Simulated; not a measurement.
Single-point calculation, with input and output: TaN

TaN (Pm, 4 atoms in the cell), computed with DFT PBEsol, scalar-relativistic, plane waves, PAW, no spin polarisation.

The structure derives from an entry of the Crystallography Open Database. It belongs to a series of runs on one base structure; here: all Ta atoms moved +0.075 Å, as atom 1 along Cartesian [1 1 0]. Figures and captions count atoms from 1; the log counts them from 0 in places.

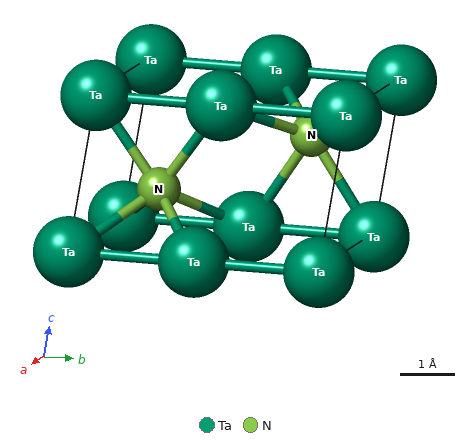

The structure (ball-and-stick view of the cell of the calculation, set on other vectors, seen slightly off an axis). Near neighbours in the crystal (not all of them lie inside the picture): Ta has 6 N at 2.09 to 2.21 Å and 2 Ta at 2.46 Å; N has 6 Ta at 2.09 to 2.21 Å.

Results in brief:

```tsv
quantity	value
outcome	converged
space group (tolerance 0.01 Å)	Pm (6)
electrons treated	36
free energy	−20371.9698 eV
Fermi energy	22.767 eV
gap on the k-point mesh	none (metallic)
pressure	49.42 GPa
largest force (length of the vector)	1.045 eV/Å
hardware	1 thread of an x86-64 CPU, shared host
wall time	45 s
peak memory	1.1 GiB
```

Notes:

Spin–orbit coupling is left out, which matters for Ta.

The input:
```yaml
crystal:
  lattice:
    - [3.0480019786, 0.0, 0.0]
    - [-1.5240009893, 2.6396471442, 0.0]
    - [0.0, 0.0, 4.918]
  atoms:
    - { symbol: Ta, position: [0.0274447428, 0.0200909461, 0.0] }
    - { symbol: Ta, position: [0.0274447428, 0.0200909461, 0.5] }
    - { symbol: "N", position: [0.3333333333, 0.6666666667, 0.25] }
    - { symbol: "N", position: [0.6666666667, 0.3333333333, 0.75] }
basis:
  ecutwfc: 420
kpoints:
  mp_grid: { grid: [18, 18, 10] }
hamiltonian:
  xc: pbesol
scf:
  occupations: { method: gaussian, width: 0.15 }
output:
  forces: true
  stress: true
  eigenvalues: true
```

Command:
```bash
dft run input.yaml --threads 1 --pin off --max-ram 1228MiB --backend cpu --events-out ev --progress --plain --runs-dir out
```

Output:
```
Engine: dft, x86_64-unknown-linux-gnu
Pseudopotentials: kind: paw
Pseudopotential: Ta, paw, valence charge 13, recommended cutoff 420 eV (normal), Ta.paw
Pseudopotential: N, paw, valence charge 5, recommended cutoff 420 eV (normal), N.paw
Functional definition: PBEsol
  exchange = pbesol_x
  correlation = pbesol_c
Crystal: 4 atoms, lattice volume = 39.569 Å³
Basis set: ecut = 420 eV, 785 PW (Γ), exchange–correlation on 48×48×72 points (8 copies of the dense FFT grid, shifted against one another)
Bands: 22, of which v1, the nominal top of the filled ones, is band 18 counted from 1 (17 counted from 0)
Symmetry: 2 space group operations
Space group: Pm (ITA 6), of the structure as read, at distance tolerance 3.4e-5 Å
k-points: 984 of 3240 (time reversal used)
Non-local potential: Ta, projectors of the file, l = 0: 3, l = 1: 2, l = 2: 2, l = 3: 1
Non-local potential: N, projectors of the file, l = 0: 2, l = 1: 2, l = 2: 1
PAW form: soft (Blöchl's): semilocal exchange-correlation on the pseudo side does not see the compensation charge
PAW frozen core: Ta, regenerated for the run's functional, and the local potential with it (the file was generated under x = pbe(κ = 0.804, μ = 0.2195149727645171), c = pbe(β = 0.06672455060314922))
PAW frozen core: N, regenerated for the run's functional, and the local potential with it (the file was generated under x = pbe(κ = 0.804, μ = 0.2195149727645171), c = pbe(β = 0.06672455060314922))
PAW one-centre angular grid: Ta, 590 points (default); XC on 64 Gauss nodes
PAW one-centre angular grid: N, 110 points (default); XC on 64 Gauss nodes
Initial density: superposition of atomic densities (neutral atoms: chi_scale 0, normalization atom), corrected by the library's trained network
Initial wavefunctions: pseudopotential atomic-orbital guess
Functional: x = pbesol(κ = 0.804, μ = 0.12345679012345678), c = pbesol(β = 0.046)
SCF iter   1: F=—  HF=-20371.997671 eV  |F-HF|=—  |Δ(HF+E_count)|=         —  Δρ=2.05e-2  dr2=1.03e-1  ethr=1.77e-3  ⟨swp⟩=5.0  Hψ=215525  notcnv=0  defer=6
automatic band count: the SCF goes on with 26 bands, as 22 were too few: the levels above may hold too much charge
preconditioner: auto → Kerker (q_TF=auto, 2.686 Å⁻¹)  [metal: Δε(μ)=0.001 eV  Ē_g=11.823 eV  σ=0.150 eV  W_gap=0.00  n_scr=10 (ndim 8)  ℏωp=26.4 eV  f_vac=0.000  D(μ)=1.82/eV (n_scr^D=22)]
SCF iter   2: F=—  HF=-20371.976603 eV  |F-HF|=—  |Δ(HF+E_count)|=   2.11e-2  Δρ=1.05e-2  dr2=2.57e-2  ethr=2.87e-4  ⟨swp⟩=1.0  Hψ=33456  notcnv=0  defer=9
SCF iter   3: F=—  HF=-20371.969804 eV  |F-HF|=—  |Δ(HF+E_count)|=   6.80e-3  Δρ=1.11e-3  dr2=2.26e-4  ethr=7.13e-5  ⟨swp⟩=2.2  Hψ=32163  notcnv=0  defer=9
SCF iter   4: F=—  HF=-20371.969766 eV  |F-HF|=—  |Δ(HF+E_count)|=   3.74e-5  Δρ=1.08e-4  dr2=1.80e-6  ethr=6.29e-7  ⟨swp⟩=2.2  Hψ=38919  notcnv=0  defer=9
SCF iter   5: F=—  HF=-20371.969789 eV  |F-HF|=—  |Δ(HF+E_count)|=   2.21e-5  Δρ=1.84e-5  dr2=1.11e-7  ethr=5.00e-9  ⟨swp⟩=2.6  Hψ=38721  notcnv=0  defer=10
SCF iter   6: F=-20371.969789 eV  HF=-20371.969789 eV  |F-HF|=1.04e-9  |Δ(HF+E_count)|=   1.13e-8  Δρ=4.11e-6  dr2=5.64e-9  ethr=2.78e-10  ⟨swp⟩=8.9  Hψ=105296  notcnv=0
SCF 1 converged in 6 iterations: F = -20371.969789 eV  dr2 = 5.64e-9
  greatest PAW one-centre occupation: 1.000 electrons in one spin orbital (limit 2), on the Ta atom at site 1 (counted from 0), in its partial waves of l = 0
```

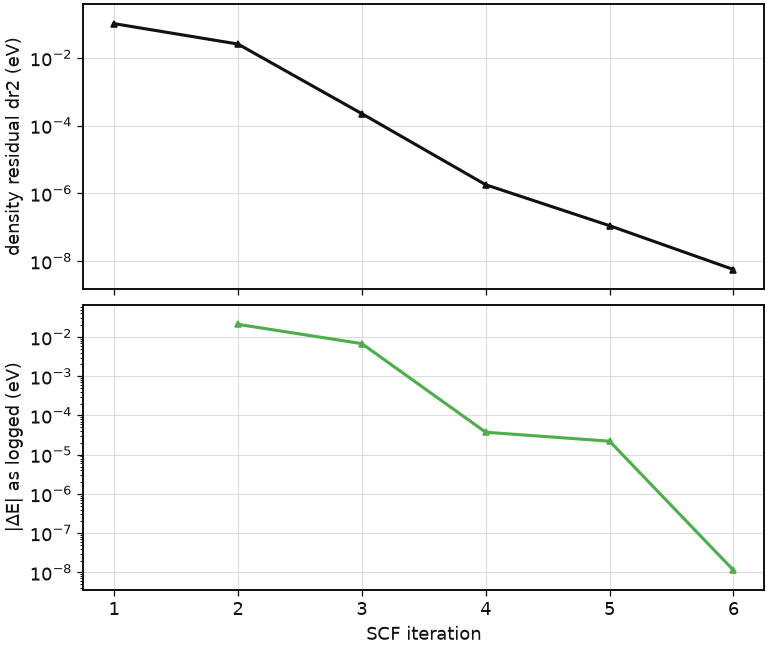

Convergence of the self-consistent field: density residual dr2 and size of the energy change against the SCF iteration. The residual falls at every step.

```
SCF converged after 6 iterations
Free energy (F): -20371.969789 eV
Harris-Foulkes:  -20371.969789 eV  (|F-HF|=1.04e-9)
Internal energy: -20371.948972 eV  (E = F + TS)
E sigma→0 (E₀):  -20371.959380 eV
Entropy (-TS):   -0.020817 eV (-5.204 meV/atom)
Fermi energy:    22.767285 eV
--- Per-component energies (eV) ---
  E_band       = -38.337310
  E_kinetic    = 1020.151724
  E_local      = -1155.783626  (includes V_loc(G=0)·N_el)
  E_nonlocal   = 130.927047
  E_hartree    = 405.421602
  E_xc         = -561.242534
  E_vxc        = -570.385533  (∫ρ·V_xc dr)
  E_paw        = -16794.426409  (= ΣΔE_a)
  E_vpaw       = -274.091392  (= ΣTr[D̂ρ^β])
  E_aug_tail   = 0.000501  (compensation charges beyond the density's cutoff)
  E_ewald      = -3417.480768
  E_core_change = 0.483491  (= ΣΔE_core)
  E_smearing   = -0.020817  (= −TS)
  E_closure    = 0.000000  (closes the sum)
  Σ components = -20371.969789   (vs F -20371.969789, Δ=0.00e0)
--- Forces (eV/Å), atoms counted from 1 ---
  atom   1  Ta    -0.64425115    -0.64506646     0.02287197
  atom   2  Ta    -0.64425115    -0.64506646    -0.02287197
  atom   3  N      0.46496770     0.64614627     0.00000000
  atom   4  N      0.82352868     0.64398056     0.00000000
  max |Σ_I F_I| component: 6.08e-6 eV/Å
--- Stress (GPa, compression-positive) ---
       20.856001       0.156278       0.000000
        0.156278      20.848547       0.000000
        0.000000       0.000000     106.564640
  P = ⅓ Tr σ = 49.4231 GPa (494.231 kbar)
--- Band table (eV; the first three rows and the last of 984) ---
  k-point 0: bands = ["-46.0172", "-45.7098", "-14.3402", "-12.4552", "-12.4540", "-12.0745", "-12.0741", "-11.2673", "3.8565", "7.2668", "12.6357", "14.8821", "14.9071", "17.4256", "18.9723", "19.0369", "19.0458", "21.1023", "21.1109", "22.1420", "22.2925", "25.5502", "26.9155", "27.8181", "27.8304", "29.4224"]
  k-point 1: bands = ["-46.0098", "-45.7175", "-14.2764", "-12.4463", "-12.4452", "-12.0842", "-12.0838", "-11.3581", "3.9303", "7.1436", "12.7951", "14.9463", "14.9739", "17.4257", "18.7608", "18.8301", "19.0867", "21.1153", "21.1274", "22.4317", "22.5559", "25.7266", "26.8597", "27.5568", "27.5720", "29.1937"]
  k-point 2: bands = ["-45.9884", "-45.7397", "-14.0888", "-12.4204", "-12.4192", "-12.1122", "-12.1119", "-11.6156", "4.1426", "6.8149", "13.2292", "15.1363", "15.1719", "17.2439", "18.2447", "18.3714", "19.3593", "21.2800", "21.2919", "23.0025", "23.0908", "26.1975", "26.5419", "26.9849", "27.0162", "28.6897"]
  k-point 983: bands = ["-45.8129", "-45.8129", "-13.1019", "-13.0971", "-12.7553", "-12.7539", "-12.4528", "-12.4501", "6.0660", "6.0725", "14.0271", "14.0416", "16.2653", "16.3316", "16.8067", "16.8421", "21.1904", "21.2158", "25.7708", "25.7720", "26.0726", "26.0949", "27.9378", "28.1288", "28.7713", "28.7760"]
```

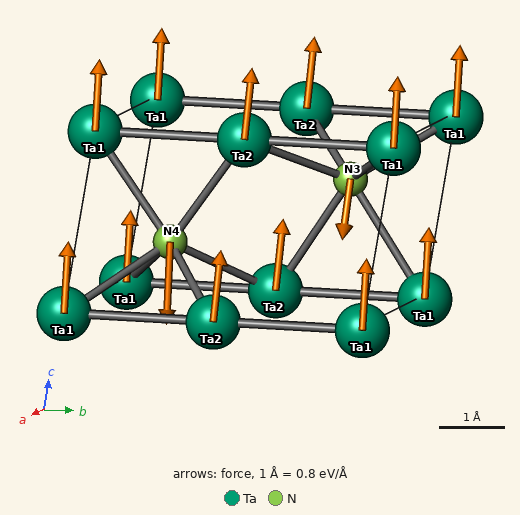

Forces on the atoms as orange arrows (ball-and-stick view of the cell of the calculation, set on other vectors, seen slightly off an axis; atoms are numbered from 1 in the order of the input). The largest act on N4 (1.05 eV/Å); Ta1, Ta2 (0.91 eV/Å); N3 (0.80 eV/Å). The geometry is not a stationary point of this energy.

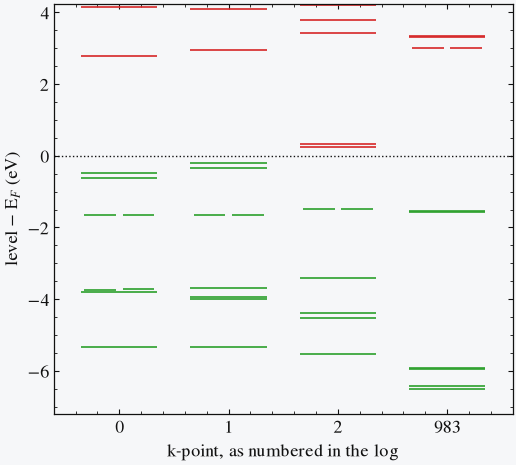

Kohn–Sham levels near the Fermi level (dotted) at the few k-points that the log prints; levels within 0.02 eV of each other stand side by side. The system is metallic on the full mesh.
